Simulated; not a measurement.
# GeH₂O (singlet): wB97M-V, B2PLYP, PBE-QIDH, RKS PBE0, RPA-PBE over a scan of the distance Ge1–O2, cc-pVTZ

How well do these functionals follow the top wave-function level for GeH₂O (singlet) over a scan of the distance Ge1–O2?

Method: cc-pVTZ, all electrons in the functionals, frozen cores in the correlation of double hybrids and RPA; program: unnamed code, Gaussian basis.

Plan: wB97M-V, B2PLYP, PBE-QIDH, RKS PBE0, RPA-PBE, at 1.587 Å; 1.791 Å; 2.004 Å; 2.451 Å; 3.260 Å; 4.722 Å (not every functional at every point).

4 further runs of the same task are left out: 4 for a known fault of the program.

## (1) The geometry

The geometry derives from a PBE0/def2-TZVP stationary point (not a proven minimum). One bond is set to the value named and the two fragments are kept rigid. No spin-orbit coupling is included. The filled d shell of Ge may be among the frozen orbitals whatever the setting's name suggests; the logs give the count.

4 atoms, charge 0, spin multiplicity 1.

Atoms are counted from 1 here; the program's logs count them from 0.

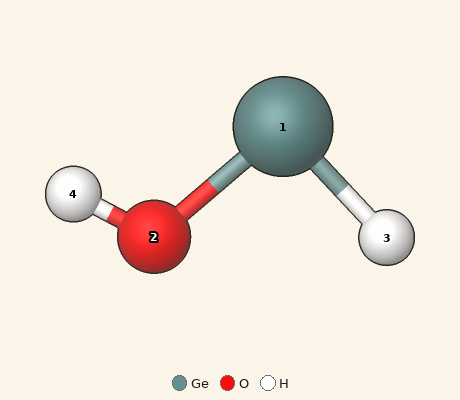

The geometry (germanium teal, oxygen red, hydrogen white); atoms are numbered from 1 in the order of the file.

No dispersion term is added; wB97M-V holds VV10 nonlocal correlation.

The geometry shown and the zero of energy belong to the point 1.791 Å. The yardstick, RCCSDT(Q), and other wave-function levels (R restricted, U unrestricted, valence and pair active spaces) come from earlier runs.

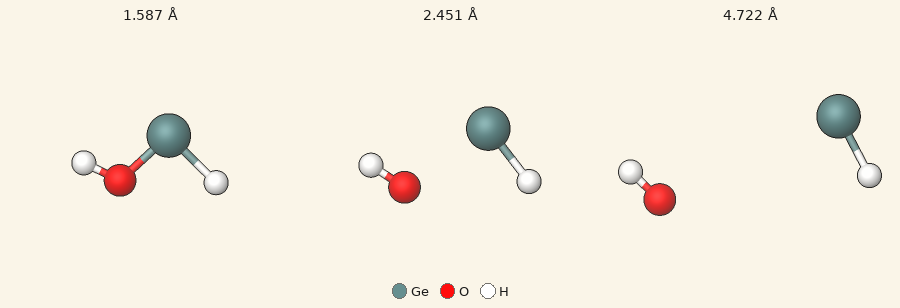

Three points of the scan; sticks are drawn by distance.

## (2) wB97M-V, 1.587 Å

Input file in.yaml:

```yaml
crystal:
  periodic: [false, false, false]
  atoms:
    - {symbol: Ge, position_ang: [0.000000, -0.040854, 0.298237]}
    - {symbol: O, position_ang: [0.000000, 0.133613, -1.279144]}
    - {symbol: H, position_ang: [0.000000, 1.540073, 0.538651]}
    - {symbol: H, position_ang: [0.000000, -0.716687, -1.727576]}
basis:
  gaussian: {orbitals: cc-pVTZ}
hamiltonian: {xc: {name: wB97M-V}}
output: {forces: true, orbitals: {seedname: orbitals}}
```

Command:

```bash
dft run in.yaml --threads 1 --pin off --events-out ev --progress --plain --max-ram 8192MiB --backend cpu
```

The program printed, cut to the lines that bear on the results:

```text
Functional definition: wB97M-V
  name "wB97M-V"
  cite "Mardirossian & Head-Gordon, J. Chem. Phys. 144, 214110 (2016) doi:10.1063/1.4952647"
  cite "Becke, J. Chem. Phys. 107, 8554 (1997) doi:10.1063/1.475007"
  cite "Vydrov & Van Voorhis, J. Chem. Phys. 133, 244103 (2010) doi:10.1063/1.3521275"
  # Of w^i u^j: cxij and so on, Table III.
[...]
  gx(w, u) = 1 - cx + cx01*u + cx10*w
  gss(w, u) = css00 + css04*u^4 + css10*w + css20*w^2 + css43*w^4*u^3
  gos(w, u) = cos00 + cos10*w + (cos20 + cos21*u)*w^2 + (cos60 + cos61*u)*w^6
[...]
      + integral(e_c_pw_mod_opposite_spin*gos(b97_w_opposite, b97_u_opposite)) + vv10(b, c)
694 factors; their error is unknown
140 factors; integrals over basis functions are off by at most 1.0e-5 eV
[...]
mean field -58594.99316715 eV, -2153.3262817798 hartree, gradient 4.3e-5 eV, S^2 0.000000; 0 other end points of the search recorded, 0 dependent functions left out
[...]
reference -58594.99320305 eV, -2153.3262830992 hartree; 21, 21 occupied and 80, 80 virtual orbitals, 694 factors
Total energy: -58594.99320305 eV, -2153.3262830992 hartree
Atom 0 at     0.000000    -0.040854     0.298237 Å, force    -0.000000    -0.463145     8.461350 eV/Å
Atom 1 at     0.000000     0.133613    -1.279144 Å, force    -0.000000     0.319854    -8.312968 eV/Å
Atom 2 at     0.000000     1.540073     0.538651 Å, force    -0.000000    -0.026037     0.219895 eV/Å
Atom 3 at     0.000000    -0.716687    -1.727576 Å, force     0.000000     0.169327    -0.368277 eV/Å
Dipole moment:     0.000000    -0.300926    -0.182641 e Å
```

Wall time 8 s (1 thread of AMD EPYC 7R13, shared host).

## (3) wB97M-V, 1.791 Å

Input file in.yaml:

```yaml
crystal:
  periodic: [false, false, false]
  atoms:
    - {symbol: Ge, position_ang: [0.000000, -0.045054, 0.336205]}
    - {symbol: O, position_ang: [0.000000, 0.151798, -1.443563]}
    - {symbol: H, position_ang: [0.000000, 1.535873, 0.576619]}
    - {symbol: H, position_ang: [0.000000, -0.698502, -1.891995]}
basis:
  gaussian: {orbitals: cc-pVTZ}
hamiltonian: {xc: {name: wB97M-V}}
output: {orbitals: {seedname: orbitals}}
```

The command is unchanged.

The program printed, cut to the lines that bear on the results:

```text
Functional definition: wB97M-V
  name "wB97M-V"
  cite "Mardirossian & Head-Gordon, J. Chem. Phys. 144, 214110 (2016) doi:10.1063/1.4952647"
  cite "Becke, J. Chem. Phys. 107, 8554 (1997) doi:10.1063/1.475007"
  cite "Vydrov & Van Voorhis, J. Chem. Phys. 133, 244103 (2010) doi:10.1063/1.3521275"
  # Of w^i u^j: cxij and so on, Table III.
[...]
  gx(w, u) = 1 - cx + cx01*u + cx10*w
[...]
      + integral(e_c_pw_mod_opposite_spin*gos(b97_w_opposite, b97_u_opposite)) + vv10(b, c)
694 factors; their error is unknown
140 factors; integrals over basis functions are off by at most 1.1e-5 eV
[...]
mean field -58595.71878271 eV, -2153.3529476598 hartree, gradient 3.2e-5 eV, S^2 0.000000; 0 other end points of the search recorded, 0 dependent functions left out
reference -58595.71881916 eV, -2153.3529489996 hartree; 21, 21 occupied and 80, 80 virtual orbitals, 694 factors
Total energy: -58595.71881916 eV, -2153.3529489996 hartree
```

It took 4.8 s on 1 thread of AMD EPYC 7R13, shared host.

## (4) wB97M-V, 2.004 Å

Input file in.yaml:

```yaml
crystal:
  periodic: [false, false, false]
  atoms:
    - {symbol: Ge, position_ang: [0.000000, -0.049455, 0.375994]}
    - {symbol: O, position_ang: [0.000000, 0.170855, -1.615860]}
    - {symbol: H, position_ang: [0.000000, 1.531472, 0.616408]}
    - {symbol: H, position_ang: [0.000000, -0.679445, -2.064292]}
basis:
  gaussian: {orbitals: cc-pVTZ}
hamiltonian: {xc: {name: wB97M-V}}
output: {orbitals: {seedname: orbitals}}
```

Same command.

The program printed, cut to the lines that bear on the results:

```text
Functional definition: wB97M-V
  name "wB97M-V"
  cite "Mardirossian & Head-Gordon, J. Chem. Phys. 144, 214110 (2016) doi:10.1063/1.4952647"
  cite "Becke, J. Chem. Phys. 107, 8554 (1997) doi:10.1063/1.475007"
  cite "Vydrov & Van Voorhis, J. Chem. Phys. 133, 244103 (2010) doi:10.1063/1.3521275"
  # Of w^i u^j: cxij and so on, Table III.
[...]
  gx(w, u) = 1 - cx + cx01*u + cx10*w
[...]
      + integral(e_c_pw_mod_opposite_spin*gos(b97_w_opposite, b97_u_opposite)) + vv10(b, c)
694 factors; their error is unknown
140 factors; integrals over basis functions are off by at most 1.2e-5 eV
[...]
mean field -58595.30326003 eV, -2153.3376774832 hartree, gradient 2.5e-5 eV, S^2 0.000000; 0 other end points of the search recorded, 0 dependent functions left out
reference -58595.30329699 eV, -2153.3376788411 hartree; 21, 21 occupied and 80, 80 virtual orbitals, 694 factors
Total energy: -58595.30329699 eV, -2153.3376788411 hartree
```

It took 5.5 s on 1 thread of AMD EPYC 7R13, shared host.

From 1.791 Å: +40.1 kJ/mol.

## (5) wB97M-V, 2.451 Å

Input file in.yaml:

```yaml
crystal:
  periodic: [false, false, false]
  atoms:
    - {symbol: Ge, position_ang: [0.000000, -0.058674, 0.459344]}
    - {symbol: O, position_ang: [0.000000, 0.210777, -1.976800]}
    - {symbol: H, position_ang: [0.000000, 1.522253, 0.699758]}
    - {symbol: H, position_ang: [0.000000, -0.639523, -2.425232]}
basis:
  gaussian: {orbitals: cc-pVTZ}
magnetization: {spin_polarized: true, initial_magnetization: 0}
hamiltonian: {xc: {name: wB97M-V}}
output: {forces: true, orbitals: {seedname: orbitals}}
```

Launched as before.

The program printed, cut to the lines that bear on the results:

```text
Functional definition: wB97M-V
  name "wB97M-V"
  cite "Mardirossian & Head-Gordon, J. Chem. Phys. 144, 214110 (2016) doi:10.1063/1.4952647"
  cite "Becke, J. Chem. Phys. 107, 8554 (1997) doi:10.1063/1.475007"
  cite "Vydrov & Van Voorhis, J. Chem. Phys. 133, 244103 (2010) doi:10.1063/1.3521275"
  # Of w^i u^j: cxij and so on, Table III.
[...]
  gx(w, u) = 1 - cx + cx01*u + cx10*w
[...]
Total energy: -58593.58662196 eV, -2153.2745921976 hartree
Atom 0 at     0.000000    -0.058674     0.459344 Å, force    -0.000000     0.300689    -3.618980 eV/Å
Atom 1 at     0.000000     0.210777    -1.976800 Å, force     0.000000     0.196447     3.494730 eV/Å
Atom 2 at     0.000000     1.522253     0.699758 Å, force     0.000000    -0.201771    -0.251911 eV/Å
Atom 3 at     0.000000    -0.639523    -2.425232 Å, force     0.000000    -0.295364     0.376162 eV/Å
Dipole moment:    -0.000000    -0.313733     0.728340 e Å
```

Wall time 15 s (1 thread of AMD EPYC 7R13, shared host); peak memory 0.33 GiB.

From the report: ⟨S²⟩ of the determinant 0.000 (pure singlet: 0.00).

From 1.791 Å: +205.7 kJ/mol.

## (6) wB97M-V, 3.260 Å

Input file in.yaml:

```yaml
crystal:
  periodic: [false, false, false]
  atoms:
    - {symbol: Ge, position_ang: [0.000000, -0.075359, 0.610197]}
    - {symbol: O, position_ang: [0.000000, 0.283030, -2.630044]}
    - {symbol: H, position_ang: [0.000000, 1.505568, 0.850611]}
    - {symbol: H, position_ang: [0.000000, -0.567270, -3.078476]}
basis:
  gaussian: {orbitals: cc-pVTZ}
magnetization: {spin_polarized: true, initial_magnetization: 0}
hamiltonian: {xc: {name: wB97M-V}}
output: {forces: true, orbitals: {seedname: orbitals}}
```

Same command.

The program printed:

```text
Functional definition: wB97M-V
  name "wB97M-V"
  cite "Mardirossian & Head-Gordon, J. Chem. Phys. 144, 214110 (2016) doi:10.1063/1.4952647"
  cite "Becke, J. Chem. Phys. 107, 8554 (1997) doi:10.1063/1.475007"
  cite "Vydrov & Van Voorhis, J. Chem. Phys. 133, 244103 (2010) doi:10.1063/1.3521275"
  # Of w^i u^j: cxij and so on, Table III.
  parameter omega = 0.3/bohr
  parameter cx = 0.15
  parameter cx01 = 1.007
  parameter cx10 = 0.259
  parameter css00 = 0.443
  parameter css04 = -1.437
  parameter css10 = -4.535
  parameter css20 = -3.390
  parameter css43 = 4.278
  parameter cos00 = 1.000
  parameter cos10 = 1.358
  parameter cos20 = 2.924
  parameter cos21 = -8.812
  parameter cos60 = -1.390
  parameter cos61 = 9.142
  parameter b = 6.0
  parameter c = 0.01
  gx(w, u) = 1 - cx + cx01*u + cx10*w
  gss(w, u) = css00 + css04*u^4 + css10*w + css20*w^2 + css43*w^4*u^3
  gos(w, u) = cos00 + cos10*w + (cos20 + cos21*u)*w^2 + (cos60 + cos61*u)*w^6
  exchange = spin_sum(e_x_unif_sr(omega)*gx(b97_w, b97_u_x)) + cx*exact_x_sr(omega) + exact_x_lr(omega)
  correlation = spin_sum(e_c_pw_mod_same_spin*gss(b97_w, b97_u_same))
      + integral(e_c_pw_mod_opposite_spin*gos(b97_w_opposite, b97_u_opposite)) + vv10(b, c)
694 factors; their error is unknown
140 factors; integrals over basis functions are off by at most 2.3e-5 eV
mean field evaluation 1: about -58582.1989 eV, gradient 4.5e1 eV
mean field evaluation 2: about -58460.1411 eV, gradient 1.1e2 eV
mean field evaluation 4: about -58590.6265 eV, gradient 4.9e0 eV
mean field evaluation 8: about -58590.9933 eV, gradient 4.2e-1 eV
mean field evaluation 16: about -58591.1198 eV, gradient 1.1e-3 eV
mean field evaluation 32: about -58591.5503 eV, gradient 9.0e-6 eV
mean field evaluation 64: about -58591.2953 eV, gradient 3.7e0 eV
mean field -58591.55026624 eV, -2153.1997575050 hartree, gradient 9.5e-8 eV, S^2 0.715404; 5 other end points of the search recorded, 0 dependent functions left out
the calculation of the forces begins
reference -58591.55030515 eV, -2153.1997589349 hartree; 21, 21 occupied and 80, 80 virtual orbitals, 694 factors
Total energy: -58591.55030515 eV, -2153.1997589349 hartree
Atom 0 at     0.000000    -0.075359     0.610197 Å, force    -0.000000     0.167625    -0.854407 eV/Å
Atom 1 at     0.000000     0.283030    -2.630044 Å, force    -0.000000     0.481992     0.908329 eV/Å
Atom 2 at     0.000000     1.505568     0.850611 Å, force    -0.000000    -0.180880    -0.110138 eV/Å
Atom 3 at     0.000000    -0.567270    -3.078476 Å, force     0.000000    -0.468737     0.056217 eV/Å
Dipole moment:    -0.000000    -0.321149     0.402710 e Å
```

Wall time 48 s (1 thread of AMD EPYC 7R13, shared host); peak memory 0.38 GiB.

From the report: ⟨S²⟩ of the determinant 0.715 (pure singlet: 0.00). The determinant is far from a pure spin state, so its energy mixes those of several spin states (harmless only where they are near-degenerate, as at dissociation).

From 1.791 Å: +402.2 kJ/mol.

## (7) wB97M-V, 4.722 Å

Input file in.yaml:

```yaml
crystal:
  periodic: [false, false, false]
  atoms:
    - {symbol: Ge, position_ang: [0.000000, -0.105511, 0.882812]}
    - {symbol: O, position_ang: [0.000000, 0.413602, -3.810567]}
    - {symbol: H, position_ang: [0.000000, 1.475416, 1.123226]}
    - {symbol: H, position_ang: [0.000000, -0.436698, -4.258999]}
basis:
  gaussian: {orbitals: cc-pVTZ}
magnetization: {spin_polarized: true, initial_magnetization: 0}
hamiltonian: {xc: {name: wB97M-V}}
output: {orbitals: {seedname: orbitals}}
```

The command is unchanged.

The program printed, cut to the lines that bear on the results:

```text
Functional definition: wB97M-V
  name "wB97M-V"
  cite "Mardirossian & Head-Gordon, J. Chem. Phys. 144, 214110 (2016) doi:10.1063/1.4952647"
  cite "Becke, J. Chem. Phys. 107, 8554 (1997) doi:10.1063/1.475007"
  cite "Vydrov & Van Voorhis, J. Chem. Phys. 133, 244103 (2010) doi:10.1063/1.3521275"
  # Of w^i u^j: cxij and so on, Table III.
[...]
  gx(w, u) = 1 - cx + cx01*u + cx10*w
[...]
      + integral(e_c_pw_mod_opposite_spin*gos(b97_w_opposite, b97_u_opposite)) + vv10(b, c)
694 factors; their error is unknown
140 factors; integrals over basis functions are off by at most 8.1e-5 eV
[...]
mean field -58591.17517289 eV, -2153.1859730789 hartree, gradient 9.4e-6 eV, S^2 1.004870; 6 other end points of the search recorded, 0 dependent functions left out
reference -58591.17521291 eV, -2153.1859745496 hartree; 21, 21 occupied and 80, 80 virtual orbitals, 694 factors
Total energy: -58591.17521291 eV, -2153.1859745496 hartree
```

Run time: 67 s. Hardware: 1 thread of AMD EPYC 7R13, shared host; peak memory 0.38 GiB.

From the report: ⟨S²⟩ of the determinant 1.005 (pure singlet: 0.00). The determinant is far from a pure spin state, so its energy mixes those of several spin states (harmless only where they are near-degenerate, as at dissociation).

From 1.791 Å: +438.4 kJ/mol.

## (8) B2PLYP, 1.587 Å

Input file in.yaml:

```yaml
crystal:
  periodic: [false, false, false]
  atoms:
    - {symbol: Ge, position_ang: [0.000000, -0.040854, 0.298237]}
    - {symbol: O, position_ang: [0.000000, 0.133613, -1.279144]}
    - {symbol: H, position_ang: [0.000000, 1.540073, 0.538651]}
    - {symbol: H, position_ang: [0.000000, -0.716687, -1.727576]}
basis:
  gaussian: {orbitals: cc-pVTZ}
hamiltonian: {xc: {name: B2PLYP}}
correlation: {electrons: outside_noble_gas}
```

Same command.

The program printed, cut to the lines that bear on the results:

```text
Functional definition: B2PLYP
  name "B2PLYP"
  cite "Grimme, J. Chem. Phys. 124, 034108 (2006) doi:10.1063/1.2148954"
  cite "Becke, Phys. Rev. A 38, 3098 (1988) doi:10.1103/PhysRevA.38.3098"
  cite "Lee, Yang & Parr, Phys. Rev. B 37, 785 (1988) doi:10.1103/PhysRevB.37.785"
[...]
619 factors; integrals over basis functions are off by at most 1.2e-3 eV
[...]
mean field -58583.21741495 eV, -2152.8935308684 hartree, gradient 3.5e-6 eV, S^2 0.000000; 0 other end points of the search recorded, 0 dependent functions left out
15 core orbitals not correlated: weight in the atoms' cores, before any rotation towards them, 0.941 or more for the frozen orbitals, at most 0.059 for the correlated occupied ones
reference -58583.21753534 eV, -2152.8935352925 hartree; 6, 6 occupied and 80, 80 virtual orbitals, 619 factors
second order -11.28530242 eV of doubles, -0.00000000 eV of singles
Total energy: -58586.26456699 eV, -2153.0055116405 hartree
```

It took 3.4 s on 1 thread of AMD EPYC 7R13, shared host.

## (9) B2PLYP, 1.791 Å

Input file in.yaml:

```yaml
crystal:
  periodic: [false, false, false]
  atoms:
    - {symbol: Ge, position_ang: [0.000000, -0.045054, 0.336205]}
    - {symbol: O, position_ang: [0.000000, 0.151798, -1.443563]}
    - {symbol: H, position_ang: [0.000000, 1.535873, 0.576619]}
    - {symbol: H, position_ang: [0.000000, -0.698502, -1.891995]}
basis:
  gaussian: {orbitals: cc-pVTZ}
hamiltonian: {xc: {name: B2PLYP}}
correlation: {electrons: outside_noble_gas}
```

Launched as before.

The program printed, cut to the lines that bear on the results:

```text
Functional definition: B2PLYP
  name "B2PLYP"
  cite "Grimme, J. Chem. Phys. 124, 034108 (2006) doi:10.1063/1.2148954"
  cite "Becke, Phys. Rev. A 38, 3098 (1988) doi:10.1103/PhysRevA.38.3098"
  cite "Lee, Yang & Parr, Phys. Rev. B 37, 785 (1988) doi:10.1103/PhysRevB.37.785"
[...]
621 factors; integrals over basis functions are off by at most 1.3e-3 eV
[...]
mean field -58583.91990322 eV, -2152.9193468363 hartree, gradient 8.7e-6 eV, S^2 0.000000; 0 other end points of the search recorded, 0 dependent functions left out
15 core orbitals not correlated: weight in the atoms' cores, before any rotation towards them, 0.993 or more for the frozen orbitals, at most 0.011 for the correlated occupied ones
reference -58583.92002350 eV, -2152.9193512563 hartree; 6, 6 occupied and 80, 80 virtual orbitals, 621 factors
second order -11.58566575 eV of doubles, -0.00000000 eV of singles
Total energy: -58587.04815325 eV, -2153.0343079043 hartree
```

Wall time 2.9 s (1 thread of AMD EPYC 7R13, shared host).

(Continued in part 2 of 3.)
